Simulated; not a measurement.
**Si6Cl (slab): density, localisation and related maps**

The calculation's input:

```
crystal:
  lattice:
    - [3.8510821792, 0.0, 0.0]
    - [-1.9255410896, 3.3351349992, 0.0]
    - [0.0, 0.0, 22.5320432237]
  atoms:
    - { symbol: Si, position: [0.6666666667, 0.3333333333, 0.1775249568] }
    - { symbol: Si, position: [0.3333333333, 0.6666666667, 0.2130781102] }
    - { symbol: Si, position: [0.3333333333, 0.6666666667, 0.3187611767] }
    - { symbol: Si, position: [0.6666666667, 0.3333333333, 0.3526876136] }
    - { symbol: Si, position: [0.6666666667, 0.3333333333, 0.4598253394] }
    - { symbol: Si, position: [0.3333333333, 0.6666666667, 0.4896157492] }
    - { symbol: Cl, position: [0.5, 1.3333333333, 0.5580308702], spin: 1.0 }
basis:
  ecutwfc: 420
kpoints:
  mp_grid: { grid: [9, 9, 1] }
hamiltonian:
  xc: pbe
  pseudopotentials: { kind: paw, paw: { folder: soft_1 } }
scf:
  occupations: { method: gaussian, width: 0.05 }
output:
  forces: true
  eigenvalues: true
  populations: true
  write_density: true
  write_potential: true
  elf: true
  volumetric_format: npy
magnetization:
  spin_polarized: true
relax:
  adjacent_minimum: "off"
  f_tol: 0.025
  max_steps: 16
  constraints: [{ sites: [0, 1, 2, 3, 4, 5] }, { sites: [6], fix: xy }]
efield:
  axis: 3
  dipole_correction: true
  ramp_width: 0.04
```

Launched as:

```sh
dft run input.yaml --threads 1 --pin off --max-ram 3072MiB --backend cpu --events-out ev --progress --plain --runs-dir out
```

The fields are those of the run's last geometry, not of the input's.

A point of a scan over the structure, not its minimum; not relaxed (largest force 1.3 eV/Å); PAW files of the earlier set (soft_1); spin-polarised.

Theory: DFT PBE, scalar-relativistic, plane waves, PAW.

In a PAW calculation such maps are meaningful between the atoms, not at the nuclei.

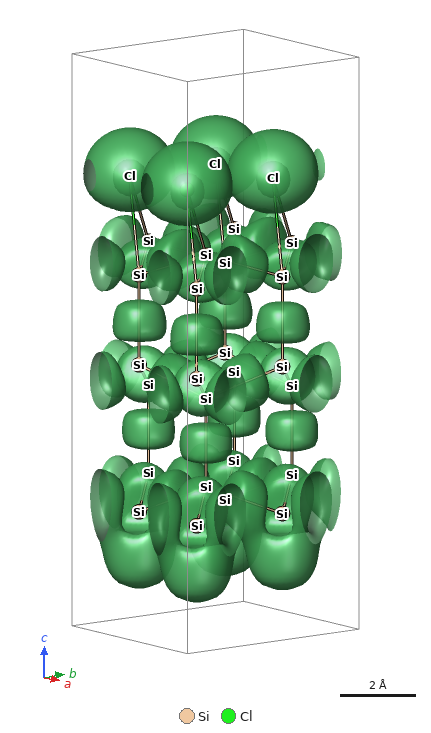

Figure 1. Isosurface of the ELF at 0.75 (green), seen slightly off an axis. Only the valence region is drawn (cores and ρ < 0.01 e/Å³ removed). Sticks mark near contacts.

Describe the localisation domains.

Answer. At this value the surface marks out eight regions between bonded Si–Si atoms, one region on Si in which the atom's valence shell and bonds are merged and one region wrapped around Cl (its valence shell), counted in one cell of 7 atoms. Counts are for one cell; the picture repeats the cell along the surface. Along the contacts the grid gives the following. Si–Si (2.32 Å): the ELF peaks at about 0.95 between the atoms. Si–Cl (2.57 Å): the ELF peaks at about 0.80 in the valence shell of Cl, 0.8 Å from its nucleus, and is about 0.60 at the midpoint.

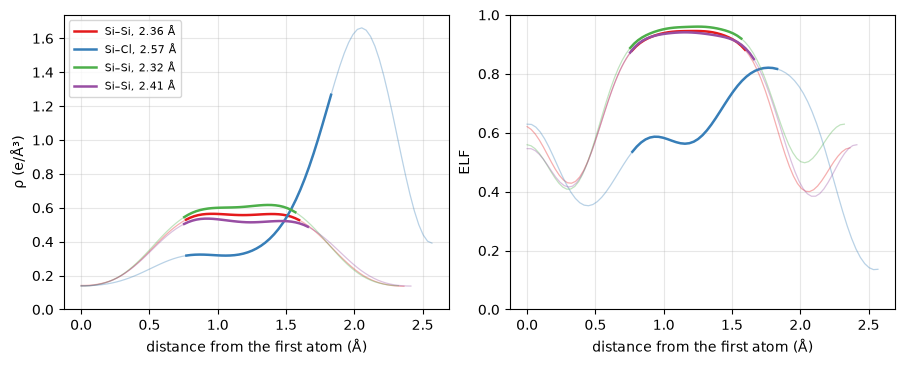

Figure 2. Valence charge density (pseudo) and electron localisation function along straight lines between neighbouring atoms. Thin, pale parts lie inside the atomic spheres.

Compare the contacts.

Answer. Si–Si (2.36 Å): ρ is about 0.56 e/Å³ halfway; the ELF peaks at about 0.95 between the atoms.
Si–Cl (2.57 Å): ρ at the midpoint is about 0.36 e/Å³, with its minimum of 0.32 e/Å³ about 1.1 Å from Si; the ELF peaks at about 0.80 in the valence shell of Cl, 0.8 Å from its nucleus, and is about 0.60 at the midpoint.
Si–Si (2.32 Å): ρ at the midpoint is about 0.6 e/Å³; the ELF peaks at about 0.95 between the atoms.
Si–Si (2.41 Å): the density is about 0.51 e/Å³ at the midpoint; the ELF peaks at about 0.95 between the atoms.

Metal or insulator at this level of theory?

Answer. It is metallic or semimetallic at this level of theory: no gap opens.

Run time: a run of the PBE relaxation behind this (7 atoms in its input) took 4.3 min on one thread of AMD EPYC 9R45 (Zen 5), with a peak memory of 0.82 GiB. The host was shared with other jobs. The program was a development build.
